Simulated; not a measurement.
# InW15S32 (charge −1): single-point calculation (part 1 of 3)

InW15S32 (defect cell, 48 atoms in the cell, total charge −1), computed with DFT PBE, scalar-relativistic, plane waves, PAW, spin-polarised.

The structure derives from an entry of the Crystallography Open Database.

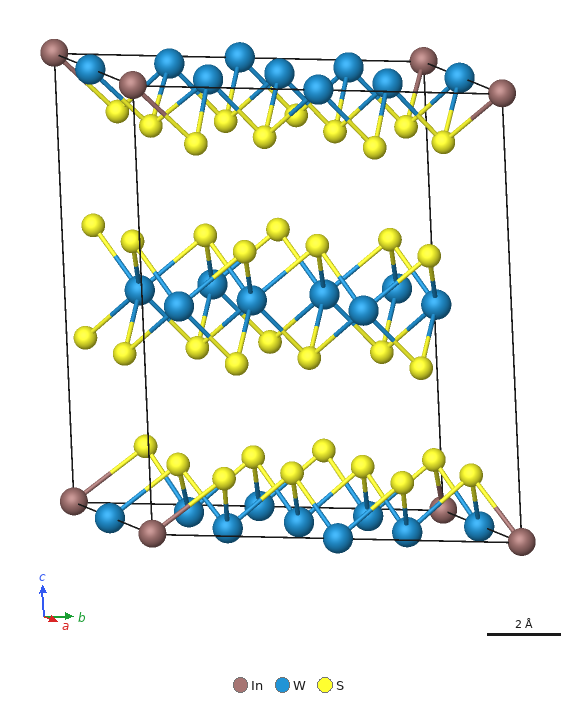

The input geometry (ball-and-stick view of the cell of the calculation, seen slightly off an axis). An atom can appear more than once, as a periodic image. Near neighbours in the periodic cell (some may lie outside the picture): In has 6 S at 2.52 to 2.55 Å; W has 6 S at 2.37 to 2.45 Å; S has 3 W at 2.37 to 2.45 Å; S has 1 In at 2.52 to 2.55 Å and 2 W at 2.39 to 2.42 Å.

**Input file**
```yaml
crystal:
  lattice:
    - [-3.158, -5.469816, -1.0e-06]
    - [9.474, -5.469816, 0.0]
    - [0.0, 1.823272, 12.326667]
  atoms:
    - { symbol: In, position: [7.67773e-05, 7.55173e-05, 0.0018300793], spin: 0.2 }
    - { symbol: W, position: [0.500113348, -0.0087999098, 0.000298258] }
    - { symbol: W, position: [0.2532388465, 0.2576915233, 0.000656775] }
    - { symbol: W, position: [0.3752423343, 0.12527227, 0.5017058106] }
    - { symbol: W, position: [0.7473618744, 0.2576722588, 0.0006493569] }
    - { symbol: W, position: [0.8748215614, 0.1252008464, 0.5016263922] }
    - { symbol: W, position: [0.5000632614, 0.5033096333, 0.0008141376] }
    - { symbol: W, position: [0.6249019811, 0.3755080186, 0.5018104594] }
    - { symbol: W, position: [0.0001946123, 0.5023055737, 0.0008738175] }
    - { symbol: W, position: [0.125114366, 0.3752187043, 0.5014864516] }
    - { symbol: W, position: [0.7489952091, 0.743382384, 0.0008841533] }
    - { symbol: W, position: [0.8750861827, 0.6250359374, 0.5015255021] }
    - { symbol: W, position: [0.251130039, 0.7434715705, 0.0009654983] }
    - { symbol: W, position: [0.3751457317, 0.6252474165, 0.5015612768] }
    - { symbol: W, position: [0.1252121025, 0.8748955812, 0.5013596587] }
    - { symbol: W, position: [0.6248680282, 0.8750077313, 0.5014643719] }
    - { symbol: S, position: [0.092974928, 0.0313310765, 0.3738771481] }
    - { symbol: S, position: [0.592840817, 0.0310943997, 0.3738932353] }
    - { symbol: S, position: [0.3432800277, 0.2812548707, 0.3739911642] }
    - { symbol: S, position: [0.4687094333, 0.1552944898, 0.8753020692] }
    - { symbol: S, position: [0.8421503156, 0.2813611556, 0.3740798242] }
    - { symbol: S, position: [0.9679875294, 0.1709156285, 0.8716189692], spin: 0.2 }
    - { symbol: S, position: [0.5929229522, 0.5312136471, 0.3738032911] }
    - { symbol: S, position: [0.7161947033, 0.4103929648, 0.8727738982] }
    - { symbol: S, position: [0.0929490183, 0.5311476797, 0.3737531964] }
    - { symbol: S, position: [0.2196413652, 0.4103962566, 0.8727601711] }
    - { symbol: S, position: [0.8426109175, 0.7810825203, 0.3738196259] }
    - { symbol: S, position: [0.9677571513, 0.6550565151, 0.8718342732] }
    - { symbol: S, position: [0.343187268, 0.7808951659, 0.3736197206] }
    - { symbol: S, position: [0.4675175907, 0.6539505957, 0.8719386342] }
    - { symbol: S, position: [0.22762487, 0.8972000051, 0.869664118], spin: 0.2 }
    - { symbol: S, position: [0.7058468745, 0.8967011253, 0.8694366783], spin: 0.2 }
    - { symbol: S, position: [0.1572408632, 0.0523817432, 0.6292664919] }
    - { symbol: S, position: [0.6572481476, 0.0524562873, 0.6295321093] }
    - { symbol: S, position: [0.4071435564, 0.3026503759, 0.6295894322] }
    - { symbol: S, position: [0.5317843136, 0.1758885356, 0.1256499252] }
    - { symbol: S, position: [0.9072796852, 0.3027949811, 0.6292242331] }
    - { symbol: S, position: [0.0330466685, 0.1938755715, 0.1305139385], spin: 0.2 }
    - { symbol: S, position: [0.6572864868, 0.5528640009, 0.6295166097] }
    - { symbol: S, position: [0.7804483355, 0.4316662269, 0.1289078229] }
    - { symbol: S, position: [0.1573790639, 0.5525294992, 0.6292278917] }
    - { symbol: S, position: [0.2844316372, 0.4317017006, 0.128943714] }
    - { symbol: S, position: [0.9074162931, 0.8024905387, 0.6291437454] }
    - { symbol: S, position: [0.0326104542, 0.676650788, 0.1300626677] }
    - { symbol: S, position: [0.407389611, 0.8026195136, 0.6293232166] }
    - { symbol: S, position: [0.5326247391, 0.6754783575, 0.129999555] }
    - { symbol: S, position: [0.2958591489, 0.9188702562, 0.1324969985], spin: 0.2 }
    - { symbol: S, position: [0.7710861648, 0.9188318257, 0.132567637], spin: 0.2 }
magnetization:
  spin_polarized: true
total_charge: -1
basis:
  ecutwfc: 420
  fft_grid_basis: typed
kpoints:
  mp_grid: { grid: [2, 1, 1] }
hamiltonian:
  xc: pbe
  pseudopotentials: { kind: paw }
scf:
  occupations: { method: gaussian, width: 0.05 }
output:
  forces: true
  stress: false
  eigenvalues: true
  bader: true
  write_density: true
  volumetric_format: npy
  populations: true
```

Launched with:
```bash
dft run input.yaml --threads 4 --pin off --max-ram 10240MiB --backend cpu --events-out ev --progress --plain --runs-dir out
```

**The program's output**
```
Engine: dft, x86_64-unknown-linux-gnu
Pseudopotentials: kind: paw
Pseudopotential: In, paw, valence charge 13, recommended cutoff 420 eV (normal), In.paw
Pseudopotential: W, paw, valence charge 14, recommended cutoff 420 eV (normal), W.paw
Pseudopotential: S, paw, valence charge 6, recommended cutoff 420 eV (normal), S.paw
Functional definition: PBE
  parameter kappa = 0.804
  parameter beta = 0.06672455060314922
  exchange = pbe_x(kappa = kappa, mu = beta*pi^2/3)
  correlation = pbe_c(beta = beta)
Crystal: 48 atoms, lattice volume = 851.708 Å³
Basis set: ecut = 420 eV, 16669 PW (Γ), exchange–correlation on 90×150×180 points (8 copies of the dense FFT grid, shifted against one another)
Bands: 257, of which v1, the nominal top of the filled ones, is band 208 counted from 1 (207 counted from 0)
Symmetry: 1 space group operations
Space group: P1 (ITA 1), of the structure as read, at distance tolerance 9.5e-5 Å
Magnetic group: BNS 1.1 (UNI 1), of the structure as read, at distance tolerance 9.5e-5 Å
k-points: 2
Non-local potential: In, projectors of the file, l = 0: 2, l = 1: 2, l = 2: 2, l = 3: 2
Non-local potential: W, projectors of the file, l = 0: 3, l = 1: 2, l = 2: 2, l = 3: 1
Non-local potential: S, projectors of the file, l = 0: 2, l = 1: 2, l = 2: 2
PAW form: soft (Blöchl's): semilocal exchange-correlation on the pseudo side does not see the compensation charge
PAW one-centre angular grid: In, 590 points (default); XC on 64 Gauss nodes
PAW one-centre angular grid: W, 590 points (default); XC on 64 Gauss nodes
PAW one-centre angular grid: S, 110 points (default); XC on 64 Gauss nodes
Starting moments: Σ|m| = 1.4 μB on 7 of 48 sites
Initial wavefunctions: pseudopotential atomic-orbital guess
Functional: x = pbe(κ = 0.804, μ = 0.2195149727645171), c = pbe(β = 0.06672455060314922)
SCF iter   1: F=—  HF=-190261.559270 eV  |F-HF|=—  |Δ(HF+E_count)|=         —  Δρ=2.72e-2 (↑2.62e-2 ↓2.72e-2)  dr2=6.73e1  dr2_m=4.36e-2  M=0.010 μB ∫|m|=0.126 μB  β_m=0.30  ethr=3.10e-3  ⟨swp⟩=6.0  Hψ=4341  notcnv=0
Mixer restart at iter 1: flushing history
preconditioner: auto → Kerker (q_TF=auto, 2.421 Å⁻¹)  [metal: Δε(μ)=0.010 eV  Ē_g=9.231 eV  σ=0.050 eV  W_gap=0.11  n_scr=212 (ndim 8)  ℏωp=21.9 eV  f_vac=0.001  D(μ)=22.30/eV (n_scr^D=148)]
spin=Collinear: Kerker preconditioning applied to the charge; magnetization (m = ρ↑ − ρ↓) channel mixes plain (no charge-response kernel on spin).
SCF iter   2: F=—  HF=-190259.107182 eV  |F-HF|=—  |Δ(HF+E_count)|=    2.45e0  Δρ=1.82e-2 (↑1.73e-2 ↓1.82e-2)  dr2=2.77e1  dr2_m=1.96e-2  M=0.203 μB ∫|m|=0.233 μB  β_m=0.53  ethr=3.10e-3  ⟨swp⟩=2.0  Hψ=1244  notcnv=0  defer=168
SCF iter   3: F=—  HF=-190258.464136 eV  |F-HF|=—  |Δ(HF+E_count)|=   6.43e-1  Δρ=6.31e-3 (↑6.27e-3 ↓6.31e-3)  dr2=9.97e0  dr2_m=3.10e-3  M=0.457 μB ∫|m|=0.474 μB  β_m=0.65  ethr=3.10e-3  ⟨swp⟩=2.5  Hψ=1520  notcnv=0  defer=168
SCF iter   4: F=—  HF=-190257.633391 eV  |F-HF|=—  |Δ(HF+E_count)|=   8.31e-1  Δρ=3.15e-3 (↑3.15e-3 ↓2.90e-3)  dr2=3.69e0  dr2_m=5.27e-3  M=0.770 μB ∫|m|=0.814 μB  β_m=0.74  ethr=2.40e-3  ⟨swp⟩=2.0  Hψ=1198  notcnv=0  defer=172
SCF iter   5: F=—  HF=-190257.226819 eV  |F-HF|=—  |Δ(HF+E_count)|=   4.07e-1  Δρ=2.94e-3 (↑2.94e-3 ↓2.29e-3)  dr2=1.99e0  dr2_m=2.67e-3  M=0.981 μB ∫|m|=1.084 μB  β_m=0.75  ethr=8.87e-4  ⟨swp⟩=2.0  Hψ=1126  notcnv=0  defer=172
SCF iter   6: F=—  HF=-190257.154634 eV  |F-HF|=—  |Δ(HF+E_count)|=   7.22e-2  Δρ=1.45e-3 (↑1.22e-3 ↓1.45e-3)  dr2=7.92e-1  dr2_m=6.22e-4  M=0.999 μB ∫|m|=1.202 μB  β_m=0.73  ethr=4.78e-4  ⟨swp⟩=2.2  Hψ=1211  notcnv=0  defer=170
SCF iter   7: F=—  HF=-190257.099807 eV  |F-HF|=—  |Δ(HF+E_count)|=   5.48e-2  Δρ=1.07e-3 (↑7.79e-4 ↓1.07e-3)  dr2=4.74e-1  dr2_m=7.90e-4  M=0.999 μB ∫|m|=1.224 μB  β_m=0.87  ethr=1.90e-4  ⟨swp⟩=2.0  Hψ=1050  notcnv=0  defer=170
SCF iter   8: F=—  HF=-190257.044615 eV  |F-HF|=—  |Δ(HF+E_count)|=   5.52e-2  Δρ=6.57e-4 (↑6.09e-4 ↓6.57e-4)  dr2=1.88e-1  dr2_m=5.94e-5  M=0.999 μB ∫|m|=1.220 μB  β_m=0.87  ethr=1.14e-4  ⟨swp⟩=3.0  Hψ=1080  notcnv=0  defer=170
SCF iter   9: F=—  HF=-190257.017403 eV  |F-HF|=—  |Δ(HF+E_count)|=         —  Δρ=3.52e-4 (↑3.00e-4 ↓3.52e-4)  dr2=6.46e-2  dr2_m=4.92e-5  M=0.998 μB ∫|m|=1.210 μB  β_m=0.87  ethr=4.53e-5  ⟨swp⟩=3.8  Hψ=1212  notcnv=0  defer=166
SCF iter  10: F=—  HF=-190257.007078 eV  |F-HF|=—  |Δ(HF+E_count)|=   1.03e-2  Δρ=2.64e-4 (↑2.29e-4 ↓2.64e-4)  dr2=2.69e-2  dr2_m=1.65e-5  M=0.998 μB ∫|m|=1.207 μB  β_m=0.70  ethr=1.55e-5  ⟨swp⟩=1.5  Hψ=1047  notcnv=0  defer=166
SCF iter  11: F=—  HF=-190257.003504 eV  |F-HF|=—  |Δ(HF+E_count)|=   3.57e-3  Δρ=1.39e-4 (↑1.39e-4 ↓1.32e-4)  dr2=4.41e-3  dr2_m=2.15e-6  M=0.998 μB ∫|m|=1.203 μB  β_m=0.97  ethr=6.48e-6  ⟨swp⟩=2.0  Hψ=1214  notcnv=0  defer=166
SCF iter  12: F=—  HF=-190257.003325 eV  |F-HF|=—  |Δ(HF+E_count)|=   1.79e-4  Δρ=6.53e-5 (↑6.53e-5 ↓6.19e-5)  dr2=5.45e-4  dr2_m=8.61e-7  M=0.998 μB ∫|m|=1.201 μB  β_m=0.98  ethr=1.06e-6  ⟨swp⟩=2.0  Hψ=1415  notcnv=0  defer=166
SCF iter  13: F=—  HF=-190257.003333 eV  |F-HF|=—  |Δ(HF+E_count)|=   8.53e-6  Δρ=2.49e-5 (↑2.47e-5 ↓2.49e-5)  dr2=8.17e-5  dr2_m=1.09e-7  M=0.998 μB ∫|m|=1.202 μB  β_m=0.99  ethr=1.31e-7  ⟨swp⟩=2.0  Hψ=1450  notcnv=0  defer=166
SCF iter  14: F=—  HF=-190257.003355 eV  |F-HF|=—  |Δ(HF+E_count)|=   2.19e-5  Δρ=1.58e-5 (↑1.55e-5 ↓1.58e-5)  dr2=3.35e-5  dr2_m=3.86e-8  M=0.998 μB ∫|m|=1.203 μB  β_m=1.00  ethr=1.96e-8  ⟨swp⟩=2.0  Hψ=1817  notcnv=0  defer=166
SCF iter  15: F=—  HF=-190257.003354 eV  |F-HF|=—  |Δ(HF+E_count)|=   9.87e-7  Δρ=7.65e-6 (↑7.65e-6 ↓7.26e-6)  dr2=7.32e-6  dr2_m=8.16e-9  M=0.998 μB ∫|m|=1.203 μB  β_m=1.00  ethr=8.06e-9  ⟨swp⟩=2.0  Hψ=1440  notcnv=0  defer=166
SCF iter  16: F=—  HF=-190257.003357 eV  |F-HF|=—  |Δ(HF+E_count)|=   2.49e-6  Δρ=3.69e-6 (↑3.69e-6 ↓3.67e-6)  dr2=1.64e-6  dr2_m=8.03e-10  M=0.998 μB ∫|m|=1.203 μB  β_m=1.00  ethr=1.76e-9  ⟨swp⟩=2.0  Hψ=1460  notcnv=0  defer=166
SCF iter  17: F=—  HF=-190257.003357 eV  |F-HF|=—  |Δ(HF+E_count)|=   1.48e-7  Δρ=1.73e-6 (↑1.73e-6 ↓1.67e-6)  dr2=3.13e-7  dr2_m=3.33e-10  M=0.998 μB ∫|m|=1.203 μB  β_m=1.00  ethr=3.94e-10  ⟨swp⟩=2.0  Hψ=1721  notcnv=0  defer=166
SCF iter  18: F=—  HF=-190257.003357 eV  |F-HF|=—  |Δ(HF+E_count)|=   9.76e-8  Δρ=7.00e-7 (↑7.00e-7 ↓6.13e-7)  dr2=3.55e-8  dr2_m=6.14e-11  M=0.998 μB ∫|m|=1.203 μB  β_m=1.00  ethr=7.51e-11  ⟨swp⟩=2.0  Hψ=1605  notcnv=0  defer=166
SCF iter  19: F=-190257.003357 eV  HF=-190257.003357 eV  |F-HF|=7.01e-9  |Δ(HF+E_count)|=   1.33e-8  Δρ=2.91e-7 (↑2.91e-7 ↓2.67e-7)  dr2=9.38e-9  dr2_m=1.09e-11  M=0.998 μB ∫|m|=1.203 μB  ethr=8.54e-12  ⟨swp⟩=9.0  Hψ=5107  notcnv=0
SCF 1 converged in 19 iterations: F = -190257.003357 eV  dr2 = 9.38e-9
  greatest PAW one-centre occupation: 1.000 electrons in one spin orbital (limit 2), on the W atom at site 1 (counted from 0), in its partial waves of l = 0
```

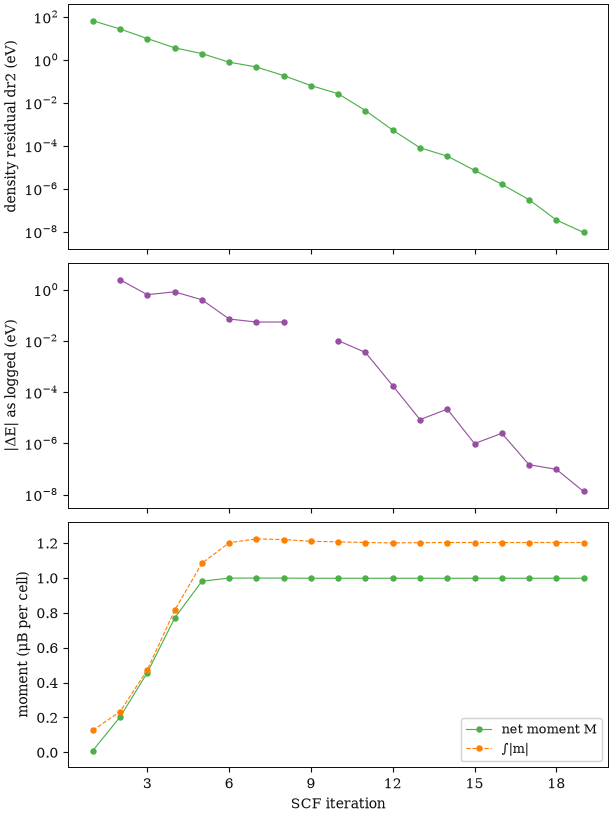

Convergence of the self-consistent field: density residual dr2, size of the energy change and magnetic moment against the SCF iteration. The residual falls at every step. The net moment goes from 0.0 to 1.0 μB per cell.

```
SCF converged after 19 iterations
Magnetization: 0.9977 μB (208.4989 up, 207.5011 down)
Absolute magnetization: 1.2059 μB (∫|ρ↑−ρ↓|, with the PAW one-centre terms)
Spin contamination: 0.0225 ħ² per cell (⟨S²⟩ above its minimum at these occupations)
```

The run behind this (48 atoms in its input) took 2.1 min of wall time on 4 threads of Intel Xeon 6975P-C (Granite Rapids), with a peak memory of 3.6 GiB. The host was shared with other jobs. The program was a development build.
